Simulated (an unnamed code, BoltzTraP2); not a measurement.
## Band extrema and thermoelectric coefficients of BN

Wanted: the gap, valleys, effective masses and constant-relaxation-time transport of BN.

Program: the unnamed code. Level of theory: DFT LDA, scalar-relativistic, plane waves, PAW. Results are calculated unless marked as measured.

## 1. The starting structure

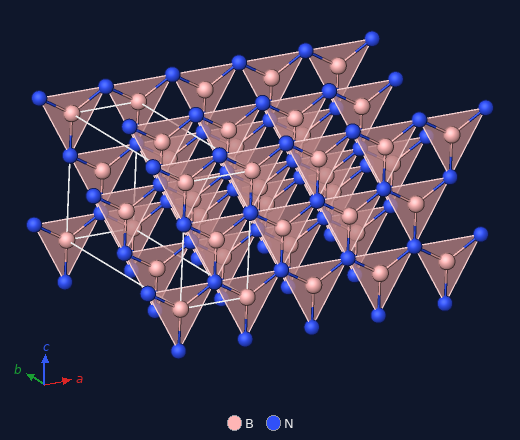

Start, viewed slightly off an axis; boron pink, nitrogen blue. 4×1×1 cells are drawn. This picture shows the conventional cell, with its axes. Some periodic images of atoms are drawn too.

## 2. A first look on a coarse mesh

A cheap first run: it tells metal from semiconductor and sets the mesh and the occupations of what follows.

Contents of input.yaml:

```yaml
crystal:
  lattice:
    - [0.0, 3.495316, 2.166091]
    - [1.251632, 0.0, 2.166091]
    - [1.251632, 3.495316, 0.0]
  atoms:
    - { symbol: B, position: [4.9e-05, 4.9e-05, 0.999951] }
    - { symbol: "N", position: [0.666651, 0.666651, 0.333349] }
kpoints:
  mp_grid: { grid: [8, 8, 8] }
hamiltonian:
  xc: lda
scf:
  occupations: { method: gaussian, width: 0.1 }
output:
  forces: true
  stress: true
  eigenvalues: true
```

Run with:

```sh
$ dft run input.yaml --threads 2 --pin off --max-ram 5120MiB --backend cpu --events-out ev --progress --plain --runs-dir out
```

Numbers of over 12 decimals in the logs are rounded to 6 here.

The program printed:

```text
Engine: dft, aarch64-unknown-linux-gnu
Pseudopotentials: kind: paw
Pseudopotential: B, paw, valence charge 3, recommended cutoff 420 eV (normal), B.paw
Pseudopotential: N, paw, valence charge 5, recommended cutoff 420 eV (normal), N.paw
Functional definition: SPW92
  exchange = slater_x
  correlation = pw_c
Crystal: 2 atoms, lattice volume = 18.953 Å³
Basis set: ecut = 420 eV, 365 PW (Γ)
Bands: 8, of which v1, the nominal top of the filled ones, is band 4 counted from 1 (3 counted from 0)
Symmetry: 4 space group operations
Space group: Fmm2 (ITA 42), of the structure as read, at distance tolerance 2.7e-5 Å
k-points: 95 of 512 (time reversal used)
Non-local potential: B, projectors of the file, l = 0: 2, l = 1: 2, l = 2: 1
Non-local potential: N, projectors of the file, l = 0: 2, l = 1: 2, l = 2: 1
PAW form: soft (Blöchl's): semilocal exchange-correlation on the pseudo side does not see the compensation charge
PAW frozen core: B, regenerated for the run's functional, and the local potential with it (the file was generated under x = pbe(κ = 0.804, μ = 0.219515), c = pbe(β = 0.066725))
PAW frozen core: N, regenerated for the run's functional, and the local potential with it (the file was generated under x = pbe(κ = 0.804, μ = 0.219515), c = pbe(β = 0.066725))
PAW one-centre angular grid: B, 110 points (default); XC on 64 Gauss nodes
PAW one-centre angular grid: N, 110 points (default); XC on 64 Gauss nodes
Initial density: superposition of atomic densities (neutral atoms: chi_scale 0, normalization atom), corrected by the library's trained network
Initial wavefunctions: pseudopotential atomic-orbital guess
Functional: x = slater, c = lda
SCF iter   1: F=—  HF=-526.338268 eV  |F-HF|=—  |Δ(HF+E_count)|=         —  Δρ=8.99e-3  dr2=1.39e-2  ethr=1.77e-3  ⟨swp⟩=3.9  Hψ=4929  notcnv=0
preconditioner: auto → none  [insulator: Δε(μ)=3.509 eV  Ē_g=18.157 eV  σ=0.100 eV  W_gap=1.00  n_scr=2 (ndim 8)  ℏωp=24.1 eV  f_vac=0.044  D(μ)=0.00/eV (n_scr^D=0)  ε∞_Penn≈2.8]
SCF iter   2: F=—  HF=-526.335203 eV  |F-HF|=—  |Δ(HF+E_count)|=   3.07e-3  Δρ=4.30e-3  dr2=1.64e-3  ethr=1.73e-4  ⟨swp⟩=1.6  Hψ=1632  notcnv=0
SCF iter   3: F=—  HF=-526.334728 eV  |F-HF|=—  |Δ(HF+E_count)|=   4.75e-4  Δρ=1.60e-3  dr2=1.97e-4  ethr=2.05e-5  ⟨swp⟩=2.7  Hψ=1210  notcnv=0
SCF iter   4: F=—  HF=-526.334681 eV  |F-HF|=—  |Δ(HF+E_count)|=   4.69e-5  Δρ=2.27e-4  dr2=4.47e-6  ethr=2.47e-6  ⟨swp⟩=1.0  Hψ=760  notcnv=0
SCF iter   5: F=—  HF=-526.334681 eV  |F-HF|=—  |Δ(HF+E_count)|=   3.71e-7  Δρ=2.67e-5  dr2=6.38e-8  ethr=5.59e-8  ⟨swp⟩=1.9  Hψ=1053  notcnv=0
SCF iter   6: F=-526.334681 eV  HF=-526.334681 eV  |F-HF|=2.02e-9  |Δ(HF+E_count)|=   7.99e-9  Δρ=6.36e-6  dr2=3.09e-9  ethr=7.98e-10  ⟨swp⟩=2.3  Hψ=2869  notcnv=0
SCF 1 converged in 6 iterations: F = -526.334681 eV  dr2 = 3.09e-9
  greatest PAW one-centre occupation: 0.791 electrons in one spin orbital (limit 2), on the N atom at site 1 (counted from 0), in its partial waves of l = 0
SCF converged after 6 iterations
Free energy (F): -526.334681 eV
Harris-Foulkes:  -526.334681 eV  (|F-HF|=2.02e-9)
Internal energy: -526.334681 eV  (E = F + TS)
E sigma→0 (E₀):  -526.334681 eV
Fermi energy:    5.890705 eV
--- Per-component energies (eV) ---
  E_band       = -25.037647
  E_kinetic    = 182.818207
  E_local      = -374.367979  (includes V_loc(G=0)·N_el)
  E_nonlocal   = 59.853524
  E_hartree    = 122.227035
  E_xc         = -90.964921
  E_vxc        = -113.427341  (∫ρ·V_xc dr)
  E_paw        = -191.742761  (= ΣΔE_a)
  E_vpaw       = -24.367576  (= ΣTr[D̂ρ^β])
  E_aug_tail   = 0.000095  (compensation charges beyond the density's cutoff)
  E_ewald      = -234.283759
  E_core_change = 0.125878  (= ΣΔE_core)
  E_smearing   = -0.000000  (= −TS)
  E_closure    = -0.000000  (closes the sum)
  Σ components = -526.334681   (vs F -526.334681, Δ=0.00e0)
--- Forces (eV/Å), atoms counted from 1 ---
  atom   1  B      0.00000000     0.00000000     0.01023898
  atom   2  N      0.00000000    -0.00000000    -0.01023978
  max |Σ_I F_I| component: 8.01e-7 eV/Å
--- Stress (GPa, compression-positive) ---
       -5.787553       0.000000      -0.000000
        0.000000      -1.105237      -0.000000
       -0.000000      -0.000000      -5.745777
  P = ⅓ Tr σ = -4.2129 GPa (-42.129 kbar)
--- Band table (eV; the first three rows and the last of 95) ---
  k-point 0: bands = ["-13.6129", "-0.4645", "2.6162", "2.6240", "8.5660", "15.4626", "15.5244", "16.8304"]
  k-point 1: bands = ["-13.3024", "-0.1636", "1.4475", "2.0715", "9.2415", "15.3454", "15.8043", "16.7615"]
  k-point 2: bands = ["-12.4155", "-1.0968", "0.7434", "0.9933", "10.8243", "13.3926", "15.1347", "19.9143"]
  k-point 94: bands = ["-10.4404", "-4.9978", "-0.1861", "3.5269", "9.7057", "13.3843", "15.8540", "17.4709"]
```

It took 0.82 s on 2 threads of Arm Neoverse V2, shared host; peak memory 0.26 GiB; 1.5 s of CPU time.

Reading the cycles: dr2 is the Hartree energy of the density residual (eV), the measure of convergence; HF is the Harris–Foulkes estimate of the energy, which meets the free energy F at convergence.

A gap read on the k-mesh alone can miss the band edges.

This step gave:

```
free energy                         : -526.3347 eV
pressure                            : -4.213 GPa
energy per atom                     : -263.1673 eV
volume per atom                     : 9.476 Å³
VBM k                               : -0.5, 0.375, -0.125
CBM k                               : 0, -0.5, -0.5
gap on the ground-state mesh        : 3.626 eV
direct gap on the ground-state mesh : 4.670 eV
```

The cell starts stretched (-4.2 GPa), and the mesh shows a gap of 3.63 eV.

## 3. Relaxing the structure

Gaps and masses hang on the geometry, which is therefore relaxed at this level first.

input.yaml, the sections that differ from step 2:

```yaml
kpoints:
  mp_grid: { grid: [12, 12, 12] }
scf:
  occupations: { method: gaussian, width: 0.02 }
relax:
  adjacent_minimum: "off"
  f_tol: 0.005
  max_steps: 80
  cell: { stress_tol: 0.05 }
# crystal, hamiltonian, output: as in step 2
```

The program printed:

```text
[...]
Crystal: 2 atoms, lattice volume = 18.953 Å³
Basis set: ecut = 420 eV, 365 PW (Γ)
Bands: 8, of which v1, the nominal top of the filled ones, is band 4 counted from 1 (3 counted from 0)
Symmetry: 4 space group operations
[...]
k-points: 280 of 1728 (time reversal used)
[...]
SCF iter   1: F=—  HF=-526.338311 eV  |F-HF|=—  |Δ(HF+E_count)|=         —  Δρ=9.01e-3  dr2=1.39e-2  ethr=1.77e-3  ⟨swp⟩=4.8  Hψ=15100  notcnv=0
[...]
SCF iter   6: F=-526.334715 eV  HF=-526.334715 eV  |F-HF|=4.65e-9  |Δ(HF+E_count)|=   7.20e-9  Δρ=1.09e-5  dr2=7.61e-9  ethr=9.28e-10  ⟨swp⟩=2.0  Hψ=7930  notcnv=0
SCF 1 converged in 6 iterations: F = -526.334715 eV  dr2 = 7.61e-9
[...]
relax step   1: F+E_penalty+E_count = -526.33471485 eV  Δ(F+E_penalty+E_count) = +0.000e0 eV  max|allowed force component| = 1.024e-2 eV/Å  Δτ_max = 0.0000 Å  P = -4.215 GPa  Ω = 18.953 Å³  (6 SCF iters, dr2 threshold 1.00e-7 eV, accepted)
Crystal: 2 atoms, lattice volume = 18.447 Å³
Basis set: ecut = 420 eV, 349 PW (Γ)
[...]
iter 1 solved again at ethr=5.98e-5 eV; its pass at ethr=3.10e-3 eV (dr2=4.78e-3 eV) is discarded
[...]
SCF iter   5: F=-526.342448 eV  HF=-526.342448 eV  |F-HF|=7.25e-9  |Δ(HF+E_count)|=   4.11e-7  Δρ=9.32e-6  dr2=1.12e-8  ethr=2.50e-9  ⟨swp⟩=5.4  Hψ=11340  notcnv=0
SCF 2 converged in 5 iterations: F = -526.342448 eV  dr2 = 1.12e-8
[...]
relax step   2: F+E_penalty+E_count = -526.34244752 eV  Δ(F+E_penalty+E_count) = -7.733e-3 eV  max|allowed force component| = 8.432e-3 eV/Å  Δτ_max = 0.0001 Å  P = -1.604 GPa  Ω = 18.447 Å³  energy of the carried Pulay correction = +2.307e-3 eV  (5 SCF iters, dr2 threshold 2.00e-7 eV, accepted)
Crystal: 2 atoms, lattice volume = 17.908 Å³
Basis set: ecut = 420 eV, 333 PW (Γ)
[...]
SCF iter   5: F=-526.346510 eV  HF=-526.346510 eV  |F-HF|=7.23e-9  |Δ(HF+E_count)|=   5.53e-7  Δρ=1.03e-5  dr2=1.21e-8  ethr=2.50e-9  ⟨swp⟩=5.6  Hψ=11407  notcnv=0
SCF 3 converged in 5 iterations: F = -526.346510 eV  dr2 = 1.21e-8
[...]
relax step   3: F+E_penalty+E_count = -526.34650991 eV  Δ(F+E_penalty+E_count) = -4.062e-3 eV  max|allowed force component| = 4.585e-3 eV/Å  Δτ_max = 0.0001 Å  P = +0.229 GPa  Ω = 17.908 Å³  energy of the carried Pulay correction = +4.837e-3 eV  (5 SCF iters, dr2 threshold 2.00e-7 eV, accepted)
[... from here on, the SCF cycles and remarks between the steps are left out ...]
relax step   4: F+E_penalty+E_count = -526.34658403 eV  Δ(F+E_penalty+E_count) = -7.412e-5 eV  max|allowed force component| = 2.512e-3 eV/Å  Δτ_max = 0.0000 Å  P = +0.057 GPa  Ω = 17.896 Å³  energy of the carried Pulay correction = +4.894e-3 eV  (3 SCF iters, dr2 threshold 2.00e-7 eV, accepted)
relax step   5: F+E_penalty+E_count = -526.34660144 eV  Δ(F+E_penalty+E_count) = -1.741e-5 eV  max|allowed force component| = 4.604e-4 eV/Å  Δτ_max = 0.0000 Å  P = -0.003 GPa  Ω = 17.892 Å³  energy of the carried Pulay correction = +4.911e-3 eV  (3 SCF iters, dr2 threshold 2.36e-8 eV, accepted)
relax step   6: F+E_penalty+E_count = -526.34293975 eV  Δ(F+E_penalty+E_count) = +3.662e-3 eV  max|allowed force component| = 4.428e-4 eV/Å  Δτ_max = 0.0000 Å  P = -0.333 GPa  Ω = 17.892 Å³  stress off target by 4.33e-1 GPa  SCF on the basis re-selected at this cell (its energy is not comparable with the rows above)  (5 SCF iters)
relax step   7: F+E_penalty+E_count = -526.34442195 eV  Δ(F+E_penalty+E_count) = -1.482e-3 eV  max|allowed force component| = 1.017e-4 eV/Å  Δτ_max = 0.0000 Å  P = -0.022 GPa  Ω = 17.666 Å³  energy of the carried Pulay correction = +1.165e-3 eV  (5 SCF iters, dr2 threshold 2.00e-7 eV, accepted)
relax step   8: F+E_penalty+E_count = -526.34335902 eV  Δ(F+E_penalty+E_count) = +1.063e-3 eV  max|allowed force component| = 6.474e-5 eV/Å  Δτ_max = 0.0000 Å  P = -0.075 GPa  Ω = 17.666 Å³  stress off target by 1.43e-1 GPa  SCF on the basis re-selected at this cell (its energy is not comparable with the rows above)  (5 SCF iters)
relax step   9: F+E_penalty+E_count = -526.34370123 eV  Δ(F+E_penalty+E_count) = -3.422e-4 eV  max|allowed force component| = 3.281e-5 eV/Å  Δτ_max = 0.0000 Å  P = -0.011 GPa  Ω = 17.606 Å³  energy of the carried Pulay correction = +3.115e-4 eV  (4 SCF iters, dr2 threshold 5.10e-8 eV, accepted)
relax step  10: F+E_penalty+E_count = -526.34340299 eV  Δ(F+E_penalty+E_count) = +2.982e-4 eV  max|allowed force component| = 2.222e-5 eV/Å  Δτ_max = 0.0000 Å  P = -0.021 GPa  Ω = 17.606 Å³  stress off target by 5.63e-2 GPa  SCF on the basis re-selected at this cell (its energy is not comparable with the rows above)  (5 SCF iters)
relax step  11: F+E_penalty+E_count = -526.34355445 eV  Δ(F+E_penalty+E_count) = -1.515e-4 eV  max|allowed force component| = 1.307e-4 eV/Å  Δτ_max = 0.0000 Å  P = -0.000 GPa  Ω = 17.578 Å³  energy of the carried Pulay correction = +1.466e-4 eV  (4 SCF iters, dr2 threshold 7.93e-9 eV, accepted)
[...]
SCF iter   4: F=-526.343402 eV  HF=-526.343402 eV  |F-HF|=2.27e-12  |Δ(HF+E_count)|=  2.03e-10  Δρ=3.62e-7  dr2=7.31e-12  ethr=1.00e-12  ⟨swp⟩=4.0  Hψ=9824  notcnv=0
SCF 12 converged in 4 iterations: F = -526.343402 eV  dr2 = 7.31e-12
relax step  12: F+E_penalty+E_count = -526.34340234 eV  Δ(F+E_penalty+E_count) = +1.521e-4 eV  max|allowed force component| = 9.322e-5 eV/Å  Δτ_max = 0.0000 Å  P = -0.004 GPa  Ω = 17.578 Å³  stress off target by 1.33e-2 GPa  SCF on the basis re-selected at this cell (its energy is not comparable with the rows above)  (4 SCF iters)
[...]
SCF converged after 4 iterations
Free energy (F): -526.343402 eV
[...]
Internal energy: -526.343402 eV  (E = F + TS)
E sigma→0 (E₀):  -526.343402 eV
Fermi energy:    6.557637 eV
[...]
--- Forces (eV/Å), atoms counted from 1 ---
  atom   1  B      0.00000000     0.00000000    -0.00009319
  atom   2  N      0.00000000     0.00000000     0.00009325
  max |Σ_I F_I| component: 6.17e-8 eV/Å
--- Stress (GPa, compression-positive) ---
        0.001612       0.000000       0.000000
        0.000000      -0.013338       0.000000
        0.000000       0.000000       0.001031
  P = ⅓ Tr σ = -0.0036 GPa (-0.036 kbar)
--- Band table (eV; the first three rows and the last of 280) ---
[...]
--- Relaxed structure (8 steps of the walk, 8 accepted, 4 SCFs on fresh bases) ---
  F+E_penalty+E_count = -526.34340234 eV   max|allowed force component| = 9.322e-5 eV/Å   (the final SCF, on the basis selected at the relaxed cell)
  cell:  # Å, volume = 17.5784 Å³
    - [0, 3.278143, 2.153315]
    - [1.245125, -8.180183721657502e-18, 2.153315]
    - [1.245125, 3.278143, -1.3199965765634502e-17]
  atoms:
    - { symbol: B, position: [0.000125787, 0.000125787, 0.999874] }
    - { symbol: N, position: [0.666574, 0.666574, 0.333426] }
```

Run time: 32 s. Hardware: 2 threads; peak memory 0.35 GiB; 62 s of CPU time.

Step by step:

| step | energy less that of the first step (eV) | largest force component (eV/Å) | pressure (GPa) | volume (Å³) |
| --- | --- | --- | --- | --- |
| 1 | 0.0000 | 0.0102 | -4.21 | 18.95 |
| 2 | -0.0077 | 0.0084 | -1.60 | 18.45 |
| 3 | -0.0118 | 0.0046 | 0.23 | 17.91 |
| 4 | -0.0119 | 0.0025 | 0.06 | 17.90 |
| 5 | -0.0119 | 0.0005 | 0.00 | 17.89 |
| 6* | -0.0082 | 0.0004 | -0.33 | 17.89 |
| 7 | -0.0097 | 0.0001 | -0.02 | 17.67 |
| 8* | -0.0086 | 0.0001 | -0.07 | 17.67 |
| 9 | -0.0090 | 0.0000 | -0.01 | 17.61 |
| 10* | -0.0087 | 0.0000 | -0.02 | 17.61 |
| 11 | -0.0088 | 0.0001 | 0.00 | 17.58 |
| 12* | -0.0087 | 0.0001 | 0.00 | 17.58 |

Relaxation steps marked * repeat the geometry before them on a plane-wave basis chosen anew for their cell, so energy and pressure can jump there.

Forces are held to the 4 operations that the run works with; a distortion that breaks them can't arise in this run.

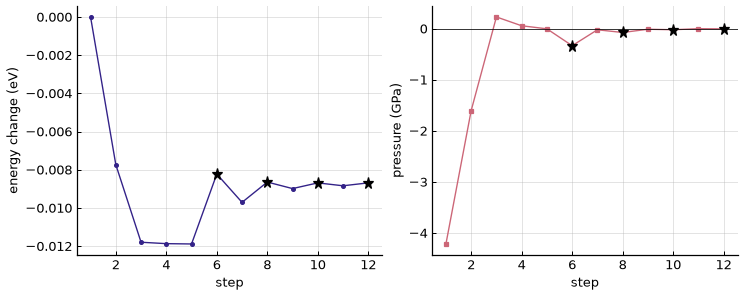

Energy and pressure along the relaxation. Stars mark steps on a basis chosen anew.

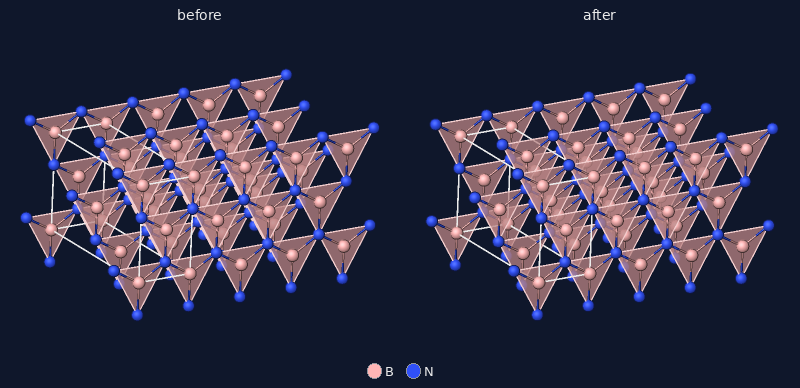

The structure before and after the relaxation, drawn at the same scale.

| conventional cell, symmetrised | before | after | change |
| --- | --- | --- | --- |
| a (Å) | 2.503 | 2.490 | -0.5 % |
| b (Å) | 6.991 | 6.556 | -6.2 % |
| c (Å) | 4.332 | 4.307 | -0.6 % |
| volume (Å³/atom) | 9.48 | 8.79 | -7.3 % |

The relaxed structure:

```cif
data_structure
_symmetry_space_group_name_H-M 'P 1'
_symmetry_Int_Tables_number 1
_cell_length_a 3.9221
_cell_length_b 2.4874
_cell_length_c 3.5066
_cell_angle_alpha 79.762
_cell_angle_beta 38.616
_cell_angle_gamma 61.622
_cell_volume 17.58
loop_
_atom_site_label
_atom_site_type_symbol
_atom_site_fract_x
_atom_site_fract_y
_atom_site_fract_z
_atom_site_occupancy
B1 B 0.00013 0.00013 0.99987 1
N2 N 0.66657 0.66657 0.33343 1
```

This step gave:

| Property | Result |
| --- | --- |
| free energy | -526.3434 eV |
| pressure | -0.003565 GPa |
| energy per atom | -263.1717 eV |
| volume per atom | 8.789 Å³ |
| VBM k | 0.4167, 0.3333, -0.1667 |
| gap on the ground-state mesh | 3.399 eV |
| direct gap on the ground-state mesh | 4.444 eV |

The relaxation ends with a largest force component of 9.3e-5 eV/Å and a pressure of 0.00 GPa.

## 4. Tight relaxation

The runs that follow take small differences, which need a base closer to rest than an ordinary relaxation gives.

input.yaml, the sections that differ from step 3:

```yaml
crystal:
  lattice:
    - [0.0, 3.2781428187, 2.1533148447]
    - [1.2451249236, 0.0, 2.1533148447]
    - [1.2451249236, 3.2781428187, 0.0]
  atoms:
    - { symbol: B, position: [0.000125787, 0.000125787, 0.999874213] }
    - { symbol: "N", position: [0.666574213, 0.666574213, 0.333425787] }
scf:
  occupations: { method: fixed }
relax:
  adjacent_minimum: "off"
  f_tol: 0.001
  max_steps: 60
  cell: { stress_tol: 0.01 }
# kpoints, hamiltonian, output: as in step 3
```

The program printed:

```text
[...]
Crystal: 2 atoms, lattice volume = 17.578 Å³
Basis set: ecut = 420 eV, 333 PW (Γ)
Bands: 8, of which v1, the nominal top of the filled ones, is band 4 counted from 1 (3 counted from 0)
Symmetry: 4 space group operations
[...]
k-points: 280 of 1728 (time reversal used)
[...]
P = ⅓ Tr σ = -0.0020 GPa (-0.020 kbar)
--- Band table (eV; the first three rows and the last of 280) ---
[...]
--- Relaxed structure (2 steps of the walk, 2 accepted, 1 SCFs on fresh bases) ---
[...]
cell:  # Å, volume = 17.5746 Å³
    - [0, 3.277435, 2.153315]
    - [1.245125, 0, 2.153315]
    - [1.245125, 3.277435, 0]
  atoms:
    - { symbol: B, position: [0.000125693, 0.000125693, 0.999874] }
    - { symbol: N, position: [0.666574, 0.666574, 0.333426] }
[key lines of the parts left out:]
SCF converged after 4 iterations
Free energy (F): -526.343396 eV
Fermi energy:    4.860996 eV
```

Run time: 7.5 s. Hardware: 2 threads; peak memory 0.34 GiB; 15 s of CPU time.

Little changed from the start: no atom moved by 0.005 Å and no cell edge by 0.1 %.

Numbers from this step:

```
pressure                     : -0.001999 GPa
volume per atom              : 8.787 Å³
gap on the ground-state mesh : 3.397 eV
```

(Continued in part 2 of 4.)

[Launcher and loader lines and one remark on files are left out of these logs.]

[Logs are printed without paths, hosts, clocks, repeated set-up lines and the standing remarks that a program may print on its own settings, such as how far it seeks lower states.]

[Hosts, paths, dates, database ids (printed as entryN), source tags and the programs' standing remarks are cut or masked in the printed files.]
